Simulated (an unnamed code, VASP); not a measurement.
# YCo5: VASP beside the unnamed code

Aim: how closely do two programs agree when they are given the same cell, functional and k mesh?

Main program and level: unnamed code; plane waves, with VASP 6.6.1 beside it; single point at r2SCAN, single point at PBEsol and single point at PBEsol, DFT+U.

### Step 1. Starting point

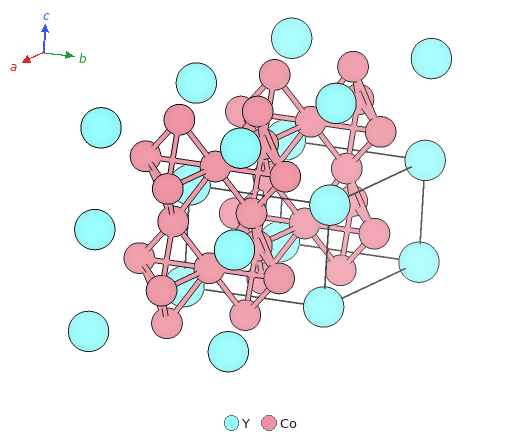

The starting structure, seen from a free direction (yttrium teal, cobalt pink). 2×1×2 cells are drawn. Some periodic images of atoms are drawn too.

### Step 2. VASP: single point, r2SCAN

A single point gives forces, pressure and levels at one fixed geometry, so differences don't come from the geometry; what else differs is listed under the comparison.

Lines of VASP's logs that name or quote its potential files are left out.

INCAR

```
SYSTEM = YCo5
PREC = Accurate
ENCUT = 400
EDIFF = 1E-07
NELM = 200
ISMEAR = 1
SIGMA = 0.15
LREAL = .FALSE.
ALGO = Normal
METAGGA = R2SCAN
LASPH = .TRUE.
NBANDS = 44
ISPIN = 2
MAGMOM = 0 2.4 2.4 2.4 2.4 2.4
LMAXMIX = 4
LORBIT = 11
LWAVE = .FALSE.
LCHARG = .FALSE.
KPAR = 8
```

POSCAR

```
YCo5
1.0
    4.9420000000      0.0000000000      0.0000000000
   -2.4710000000      4.2798975455      0.0000000000
    0.0000000000      0.0000000000      3.9760000000
Y Co
1 5
Direct
    0.0000000000      0.0000000000      0.0000000000
    0.0000000000      0.5000000000      0.5000000000
    0.5000000000      0.5000000000      0.5000000000
    0.5000000000      0.0000000000      0.5000000000
    0.6666666667      0.3333333333      0.0000000000
    0.3333333333      0.6666666667      0.0000000000
```

KPOINTS

```
Automatic mesh
0
Gamma
8 8 8
0 0 0
```

The projector-augmented-wave data sets are Y_sv and Co (PBE family, release 64).

On the command line:

```sh
$ mpirun -np 8 vasp_std
```

Numbers of over 12 decimals in the logs are rounded to 6 here.

Log:

```text
[banner, memory and clock lines left out]
running    8 mpi-ranks, on    1 nodes
 distrk:  each k-point on    1 cores,    8 groups
 distr:  one band on    1 cores,    1 groups

 POSCAR found type information on POSCAR Y Co
 POSCAR found :  2 types and       6 ions
|                                                                             |
|           W    W    AA    RRRRR   N    N  II  N    N   GGGG   !!!           |
|           W    W   A  A   R    R  NN   N  II  NN   N  G    G  !!!           |
|           W    W  A    A  R    R  N N  N  II  N N  N  G       !!!           |
|           W WW W  AAAAAA  RRRRR   N  N N  II  N  N N  G  GGG   !            |
|           WW  WW  A    A  R   R   N   NN  II  N   NN  G    G                |
|           W    W  A    A  R    R  N    N  II  N    N   GGGG   !!!           |
|                                                                             |
|     For optimal performance we recommend to set                             |
|       NCORE = 2 up to number-of-cores-per-socket                            |
|     NCORE specifies how many cores store one orbital (NPAR=cpu/NCORE).      |
|     This setting can greatly improve the performance of VASP for DFT.       |
|     The default, NCORE=1 might be grossly inefficient on modern             |
|     multi-core architectures or massively parallel machines. Do your        |
|     Unfortunately you need to use the default for GW and RPA                |
|     calculations (for HF NCORE is supported but not extensively tested      |
|     yet).                                                                   |
|                                                                             |

|                                                                             |
|               ----> ADVICE to this user running VASP <----                  |
|                                                                             |
|     You enforced a specific xc type in the INCAR file but a different       |
|     [... a line on the potential file left out ...]
|     I HOPE YOU KNOW WHAT YOU ARE DOING!                                     |
|                                                                             |

 LDA part: xc-table for (None), standard interpolation
 POSCAR, INCAR and KPOINTS ok, starting setup
 FFT: planning ... GRIDC
 FFT: planning ... GRID_SOFT
 FFT: planning ... GRID
 WAVECAR not read
 entering main loop
       N       E                     dE             d eps       ncg     rms          rms(c)
DAV:   1     0.342532059790E+03    0.34253E+03   -0.21268E+04  8800   0.136E+03
DAV:   2    -0.710133165649E+02   -0.41355E+03   -0.38668E+03  8812   0.333E+02
DAV:   3    -0.103281638612E+03   -0.32268E+02   -0.29785E+02 10032   0.113E+02
DAV:   4    -0.104837519017E+03   -0.15559E+01   -0.15337E+01 13644   0.201E+01
DAV:   5    -0.104863051535E+03   -0.25533E-01   -0.25498E-01 10908   0.263E+00    0.596E+01
DAV:   6    -0.994786462451E+02    0.53844E+01   -0.11764E+02 10492   0.131E+02    0.390E+01
DAV:   7    -0.910972414881E+02    0.83814E+01   -0.50014E+01 10296   0.107E+02    0.353E+01
DAV:   8    -0.873553620578E+02    0.37419E+01   -0.19029E+01 10792   0.722E+01    0.196E+01
DAV:   9    -0.871070129838E+02    0.24835E+00   -0.35546E+00 12060   0.288E+01    0.155E+01
DAV:  10    -0.870240534897E+02    0.82959E-01   -0.10357E+00 10144   0.970E+00    0.104E+01
DAV:  11    -0.869117754716E+02    0.11228E+00   -0.26738E-01 11088   0.660E+00    0.411E+00
DAV:  12    -0.869182941910E+02   -0.65187E-02   -0.15011E-01 11404   0.354E+00    0.103E+00
DAV:  13    -0.869248494014E+02   -0.65552E-02   -0.27543E-02 10204   0.171E+00    0.934E-01
DAV:  14    -0.869239301675E+02    0.91923E-03   -0.64479E-03 12460   0.162E+00    0.496E-01
DAV:  15    -0.869255853381E+02   -0.16552E-02   -0.26790E-03 11788   0.667E-01    0.429E-01
DAV:  16    -0.869252538809E+02    0.33146E-03   -0.64414E-04 11424   0.597E-01    0.161E-01
DAV:  17    -0.869256260521E+02   -0.37217E-03   -0.56600E-04 11620   0.230E-01    0.144E-01
DAV:  18    -0.869256299574E+02   -0.39053E-05   -0.17886E-04 12156   0.239E-01    0.524E-02
DAV:  19    -0.869256441179E+02   -0.14160E-04   -0.47085E-05 11664   0.895E-02    0.193E-02
DAV:  20    -0.869256457073E+02   -0.15895E-05   -0.70627E-06 12044   0.309E-02    0.119E-02
DAV:  21    -0.869256475882E+02   -0.18809E-05   -0.30077E-06 11152   0.277E-02    0.551E-03
DAV:  22    -0.869256479737E+02   -0.38545E-06   -0.82593E-07 10696   0.828E-03    0.514E-03
DAV:  23    -0.869256480644E+02   -0.90707E-07   -0.16572E-07  7460   0.568E-03
   1 F= -.86925648E+02 E0= -.86923464E+02  d E =-.655197E-02  mag=     7.8536
```

Parts of OUTCAR (step 2):

```text
ion  position               nearest neighbor table
   1  0.000  0.000  0.000-   5 2.85   6 2.85   6 2.85   5 2.85   5 2.85   6 2.85   2 3.17   3 3.17
                             2 3.17   2 3.17   2 3.17   3 3.17   3 3.17   3 3.17   4 3.17   4 3.17
   2  0.000  0.500  0.500-   5 2.45   6 2.45   5 2.45   6 2.45   4 2.47   4 2.47   3 2.47   3 2.47
                             1 3.17   1 3.17   1 3.17   1 3.17
   3  0.500  0.500  0.500-   5 2.45   6 2.45   5 2.45   6 2.45   4 2.47   4 2.47   2 2.47   2 2.47
                             1 3.17   1 3.17   1 3.17   1 3.17
   4  0.500  0.000  0.500-   5 2.45   6 2.45   5 2.45   6 2.45   2 2.47   3 2.47   3 2.47   2 2.47
                             1 3.17   1 3.17   1 3.17   1 3.17
   5  0.667  0.333  0.000-   4 2.45   4 2.45   2 2.45   2 2.45   3 2.45   3 2.45   6 2.85   1 2.85
                             6 2.85   1 2.85   1 2.85   6 2.85
   6  0.333  0.667  0.000-   4 2.45   4 2.45   2 2.45   2 2.45   3 2.45   3 2.45   5 2.85   1 2.85
                             5 2.85   1 2.85   1 2.85   5 2.85

  LATTYP: Found a hexagonal cell.
 ALAT       =     4.9420000000
 C/A-ratio  =     0.8045325779

 Subroutine GETGRP returns: Found 24 space group operations
 (whereof 24 operations were pure point group operations)

The static configuration has the point symmetry D_6h.

 Found     50 irreducible k-points:

   k-points           NKPTS =     50   k-points in BZ     NKDIM =     50   number of bands    NBANDS=     44

   dimension x,y,z NGX =    32 NGY =   32 NGZ =   28
   dimension x,y,z NGXF=    64 NGYF=   64 NGZF=   56

   ENCUT  =  400.0 eV  29.40 Ry    5.42 a.u.   8.06  8.06  6.48*2*pi/ulx,y,z

   NELECT =      56.0000    total number of electrons

 k-points in reciprocal lattice and weights: Automatic mesh
   0.00000000  0.00000000  0.00000000       0.002
   0.12500000 -0.00000000  0.00000000       0.012
   0.25000000 -0.00000000  0.00000000       0.012
   0.37500000 -0.00000000  0.00000000       0.012
   0.50000000 -0.00000000  0.00000000       0.006
   0.12500000  0.12500000  0.00000000       0.012
   0.25000000  0.12500000  0.00000000       0.023
   0.37500000  0.12500000  0.00000000       0.023
   0.25000000  0.25000000  0.00000000       0.012
[...]
0.25000000  0.25000000  0.50000000       0.012
   0.37500000  0.25000000  0.50000000       0.012

 average (electrostatic) potential at core
       1 -36.3722       2 -85.7584       3 -85.7584       4 -85.7584       5 -85.7430
       6 -85.7430

 E-fermi :   7.9433

 spin component 1
 k-point     1 :       0.0000    0.0000    0.0000
  band No.  band energies     occupation
    ...
     26       5.8356      1.00000
     27       5.8358      1.00000
     28       6.5445      1.00000
     29       6.5445      1.00000
     30       6.5632      1.00000
     31       8.4987     -0.00000
     32       8.7651     -0.00000
     33       8.7651     -0.00000
     34       9.2417     -0.00000
     35       9.8204     -0.00000
    ...

 k-point     2 :       0.1250   -0.0000    0.0000
  band No.  band energies     occupation
    ...
     27       5.8178      1.00000
     28       6.3675      1.00000
     29       6.4237      1.00000
     30       6.5452      1.00000
     31       7.4152      1.00000
     32       8.6941     -0.00000
     33       9.1732     -0.00000
     34       9.3291     -0.00000
     35      10.0259     -0.00000
     36      10.3741     -0.00000
    ...

 k-point     3 :       0.2500   -0.0000    0.0000
  band No.  band energies     occupation
    ...
     27       5.7701      1.00000
     28       5.9662      1.00000
     29       6.0612      1.00000
     30       6.4583      1.00000
     31       6.5471      1.00000
     32       8.4341     -0.00002
     33       8.6349     -0.00000
     34       9.5191     -0.00000
     35      10.5301     -0.00000
     36      10.6829     -0.00000
    ...

 k-point     4 :       0.3750   -0.0000    0.0000
  band No.  band energies     occupation
    ...
     28       5.6491      1.00000
     29       5.7252      1.00000
     30       5.8615      1.00000
     31       6.5491      1.00000
     32       7.9402      0.51754
     33       8.6634     -0.00000
     34       9.7001     -0.00000
     35      10.5250     -0.00000
     36      10.8730     -0.00000
     37      11.9745      0.00000
    ...

 k-point     5 :       0.5000   -0.0000    0.0000
  band No.  band energies     occupation
    ...
     28       5.4907      1.00000
     29       5.7046      1.00000
     30       5.7303      1.00000
     31       6.5499      1.00000
     32       7.7755      1.03346
     33       8.6929     -0.00000
     34       9.7766     -0.00000
     35      10.4904     -0.00000
     36      10.9228     -0.00000
     37      11.9354      0.00000
    ...

 k-point     6 :       0.1250    0.1250    0.0000
  band No.  band energies     occupation
    ...
     27       5.7836      1.00000
     28       6.0828      1.00000
     29       6.1447      1.00000
     30       6.5466      1.00000
     31       6.8006      1.00000
     32       8.0443      0.05000
     33       9.2558     -0.00000
     34       9.4728     -0.00000
     35      10.2484     -0.00000
     36      10.7418     -0.00000
    ...

  Total       -1.4403569     -1.4403569     -2.7598515      0.0000000     -0.0000000     -0.0000000
  in kB      -27.4408914    -27.4408914    -52.5791799      0.0000000     -0.0000000     -0.0000000
  external PRESSURE =     -35.8203209 kB  Pullay stress =       0.0000000 kB

  energy-cutoff  :      400.00
  volume of cell :       84.10
      direct lattice vectors                 reciprocal lattice vectors
     4.942000000  0.000000000  0.000000000     0.202347228  0.116825226  0.000000000
    -2.471000000  4.279897545  0.000000000     0.000000000  0.233650453  0.000000000
     0.000000000  0.000000000  3.976000000     0.000000000  0.000000000  0.251509054

 POSITION                                       TOTAL-FORCE (eV/Angst)
 -----------------------------------------------------------------------------------
      0.00000      0.00000      0.00000        -0.000000      0.000000      0.000000
     -1.23550      2.13995      1.98800        -0.000000      0.000000      0.000000
      1.23550      2.13995      1.98800        -0.000000      0.000000      0.000000
      2.47100      0.00000      1.98800        -0.000000      0.000000      0.000000
      2.47100      1.42663      0.00000        -0.000000      0.000000      0.000000
     -0.00000      2.85327      0.00000         0.000000      0.000000     -0.000000
 -----------------------------------------------------------------------------------
    total drift:                               -0.000000      0.000000     -0.000000

  FREE ENERGIE OF THE ION-ELECTRON SYSTEM (eV)
  ---------------------------------------------------
  free  energy   TOTEN  =       -86.9256480644 eV

  energy  without entropy=      -86.9190960898  energy(sigma->0) =      -86.92346407

 total charge
# of ion       s       p       d       f       tot
--------------------------------------------------
    1        2.220   6.437   0.981   0.047   9.686
    2        0.531   0.518   7.173   0.000   8.222
    3        0.531   0.518   7.173   0.000   8.222
    4        0.531   0.518   7.173   0.000   8.222
    5        0.530   0.502   7.211   0.000   8.243
    6        0.530   0.502   7.211   0.000   8.243
--------------------------------------------------
tot          4.873   8.995  36.922   0.047  50.838

 magnetization (x)
# of ion       s       p       d       f       tot
--------------------------------------------------
    1       -0.022  -0.139  -0.323  -0.007  -0.491
    2       -0.000  -0.073   1.872   0.000   1.799
    3       -0.000  -0.073   1.872   0.000   1.799
    4       -0.000  -0.073   1.872   0.000   1.799
    5        0.010  -0.084   1.823   0.000   1.748
    6        0.010  -0.084   1.823   0.000   1.748
--------------------------------------------------
tot         -0.003  -0.527   8.939  -0.007   8.402

[... 6 further parts left out ...]
```

The magnetic state follows from one typed start and may not be the lowest. SCAN-type functionals tend to overstate the moments of itinerant magnets. The PAW data sets were made with PBE, which is usual practice but a small mismatch for other functionals.

[end of part 1 of 3]

[Lines on the potential files, build, host, timing and source positions are cut from VASP's logs without a mark.]

[Logs are printed without paths, hosts, clocks, repeated set-up lines and the standing remarks that a program may print on its own settings, such as how far it seeks lower states.]

[Hosts, paths, dates, database ids (printed as entryN), source tags and the programs' standing remarks are cut or masked in the printed files.]
